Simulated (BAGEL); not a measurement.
# HF/aug-cc-pVDZ (density fitting with cc-pvqz-jkfit) run of CHBrF2 (SMILES FC(F)Br)

Aim: the vertical singlet–triplet gap of CHBrF2 at HF/aug-cc-pVDZ (density fitting with cc-pvqz-jkfit), from 2 runs. 

Program for the calculation: BAGEL 1.2.2.

18 further runs of the same task are left out: 6 that didn't finish, 12 set aside as unsound or not needed.

**What was measured.**

NIST CCCBDB quotes, for the gas: dipole moment 1.5 D.

The results are compared with them further down.

**1. The molecule**

CHBrF2: 5 atoms, total charge 0, spin state singlet. As SMILES, `FC(F)Br`. The shape is that of a PBE0-D4/def2-TZVP optimisation.

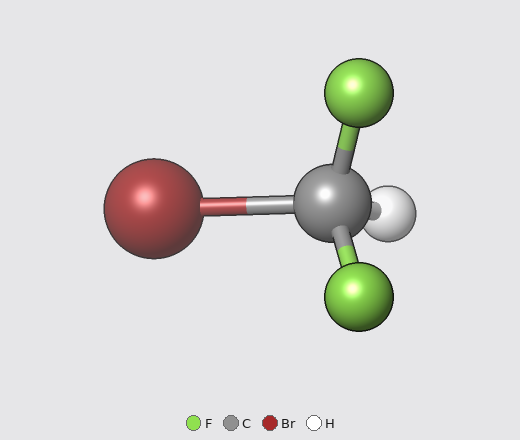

The structure, seen from a chosen angle (fluorine green, carbon grey, bromine red, hydrogen white).

**2. A single-point energy at HF/aug-cc-pVDZ (density fitting with cc-pvqz-jkfit)**

Input file input.json:

```json
{ "bagel" : [

{
  "title" : "molecule",
  "basis" : "aug-cc-pvdz.json",
  "df_basis" : "cc-pvqz-jkfit",
  "angstrom" : true,
  "geometry" : [
    { "atom" : "F", "xyz" : [    0.174340,   -0.623850,    1.201130 ] },
    { "atom" : "C", "xyz" : [    0.141760,    0.019230,    0.034970 ] },
    { "atom" : "F", "xyz" : [    0.707870,   -0.753840,   -0.890480 ] },
    { "atom" : "Br", "xyz" : [   -1.695370,    0.389750,   -0.456680 ] },
    { "atom" : "H", "xyz" : [    0.671400,    0.968700,    0.111060 ] }
  ]
},
{
  "title" : "hf"
},
{
  "title" : "print",
  "file" : "orbitals.molden",
  "orbitals" : true
}

]}
```

The basis set aug-cc-pVDZ is read from a file made from the Basis Set Exchange's data (not shown).

On the command line:

```
$ BAGEL_NUM_THREADS=1 BAGEL input.json > input.out
```

The program printed:

```text
* using 1 threads per process

  ===============================================================
  ===============================================================

  *** Geometry ***

  { "atom" : "F", "xyz" : [      0.329455,     -1.178906,      2.269807 ] },
  { "atom" : "C", "xyz" : [      0.267888,      0.036339,      0.066084 ] },
  { "atom" : "F", "xyz" : [      1.337680,     -1.424551,     -1.682763 ] },
  { "atom" : "Br", "xyz" : [     -3.203785,      0.736521,     -0.863000 ] },
  { "atom" : "H", "xyz" : [      1.268762,      1.830578,      0.209873 ] },

  Number of auxiliary basis functions:      587

  Since a DF basis is specified, we compute 2- and 3-index integrals:
    o Being stored without compression. Storage requirement is 0.061 GB

  Number of basis functions:      114
  Number of electrons      :       60

    * METHOD: MOLECULE                             0.45

  *** RHF ***

  === Nuclear Repulsion ===
   258.8056377588

      * DIIS with orbital gradients will be used.

  === RHF iteration (aug-cc-pvdz.json) ===
      0      -2809.50252461          0.01371708           0.18
      1      -2809.64731737          0.01055571           0.17
      2      -2809.72999745          0.00140516           0.17
      3      -2809.73226213          0.00043626           0.17
      4      -2809.73240024          0.00010938           0.17
      5      -2809.73242382          0.00003824           0.17
      6      -2809.73242574          0.00000953           0.17
      7      -2809.73242589          0.00000311           0.17
      8      -2809.73242591          0.00000137           0.16
      9      -2809.73242591          0.00000059           0.16
     10      -2809.73242591          0.00000014           0.17
     11      -2809.73242591          0.00000005           0.17
     12      -2809.73242591          0.00000002           0.18
     13      -2809.73242591          0.00000001           0.18
    * SCF iteration converged.

    * Permanent dipole moment:
           (   -0.257451,    -0.564805,    -0.030591) a.u.

    * METHOD: HF                                   2.68

    * METHOD: PRINT                                0.03

  ===============================================================
```

Run time: 3.3 s. Hardware: 1 thread of Arm Neoverse V1, shared host; peak memory 0.19 GiB.

**3. The triplet**

Input file hf.json:

```json
{ "bagel": [

{
  "title": "molecule",
  "basis": "aug-cc-pvdz.json",
  "df_basis": "cc-pvqz-jkfit",
  "angstrom": "true",
  "geometry": [
    { "atom": "F", "xyz": [    0.174340,   -0.623850,    1.201130 ] },
    { "atom": "C", "xyz": [    0.141760,    0.019230,    0.034970 ] },
    { "atom": "F", "xyz": [    0.707870,   -0.753840,   -0.890480 ] },
    { "atom": "Br", "xyz": [   -1.695370,    0.389750,   -0.456680 ] },
    { "atom": "H", "xyz": [    0.671400,    0.968700,    0.111060 ] }
  ]
},
{
  "title": "uhf",
  "charge": 0,
  "nopen": 2
},
{
  "title": "print",
  "file": "orbitals.molden",
  "orbitals": "true"
}

]}
```

The basis set aug-cc-pVDZ is read from a file made from the Basis Set Exchange's data (not shown).

On the command line:

```
$ BAGEL_NUM_THREADS=1 BAGEL hf.json > hf.out
```

The program printed:

```text
* using 1 threads per process

  ===============================================================
  ===============================================================

  *** Geometry ***

  { "atom" : "F", "xyz" : [      0.329455,     -1.178906,      2.269807 ] },
  { "atom" : "C", "xyz" : [      0.267888,      0.036339,      0.066084 ] },
  { "atom" : "F", "xyz" : [      1.337680,     -1.424551,     -1.682763 ] },
  { "atom" : "Br", "xyz" : [     -3.203785,      0.736521,     -0.863000 ] },
  { "atom" : "H", "xyz" : [      1.268762,      1.830578,      0.209873 ] },

  Number of auxiliary basis functions:      587

  Since a DF basis is specified, we compute 2- and 3-index integrals:
    o Being stored without compression. Storage requirement is 0.061 GB

  Number of basis functions:      114
  Number of electrons      :       60

    * METHOD: MOLECULE                             0.45

  *** Open-shell HF ***

  === Nuclear Repulsion ===
   258.8056377588

      * DIIS with orbital gradients will be used.

  === UHF iteration (aug-cc-pvdz.json) ===
      0      -2809.24087710          0.02765103           0.35
      1      -2809.42648808          0.02135152           0.34
      2      -2809.49232334          0.01138852           0.35
      3      -2809.52717702          0.00183422           0.34
      4      -2809.52915759          0.00071644           0.35
      5      -2809.52978508          0.00037793           0.35
      6      -2809.53009447          0.00022514           0.35
      7      -2809.53022534          0.00015077           0.35
      8      -2809.53031368          0.00007967           0.34
      9      -2809.53034153          0.00004130           0.35
     10      -2809.53035028          0.00001357           0.35
     11      -2809.53035138          0.00000701           0.35
     12      -2809.53035160          0.00000288           0.35
     13      -2809.53035166          0.00000117           0.35
     14      -2809.53035167          0.00000068           0.34
     15      -2809.53035167          0.00000042           0.34
     16      -2809.53035167          0.00000031           0.35
     17      -2809.53035167          0.00000024           0.36
     18      -2809.53035167          0.00000016           0.36
     19      -2809.53035167          0.00000009           0.36
     20      -2809.53035167          0.00000004           0.36
     21      -2809.53035167          0.00000002           0.36
     22      -2809.53035167          0.00000001           0.36
    * SCF iteration converged.

    * S^2 (UHF) is 2.0171

    * Permanent dipole moment:
           (    0.156158,    -0.628699,     0.078883) a.u.

    * METHOD: UHF                                  8.39

    * METHOD: PRINT                                0.03

  ===============================================================
```

It took 9 s on 1 thread of Arm Neoverse V1, shared host; peak memory 0.19 GiB.

**4. What came out**

Level: HF/aug-cc-pVDZ (density fitting with cc-pvqz-jkfit).

```
                                        quantity           value
                           singlet: total energy  -2809.73243 Eh
                          singlet: dipole moment          1.58 D
                            singlet: HOMO energy       -11.98 eV
                            singlet: LUMO energy         0.97 eV
                          singlet: HOMO–LUMO gap        12.95 eV
                           triplet: total energy  -2809.53035 Eh
                          triplet: dipole moment          1.66 D
                                   triplet: ⟨S²⟩           2.017
vertical energy of the triplet above the singlet        5.499 eV
```

**Reading.** At this shape the triplet lies 5.50 eV (127 kcal/mol) above the singlet. At HF/aug-cc-pVDZ: The measured dipole moment is 1.50 D (NIST CCCBDB); the computed value is 0.08 D (5 %) too high.
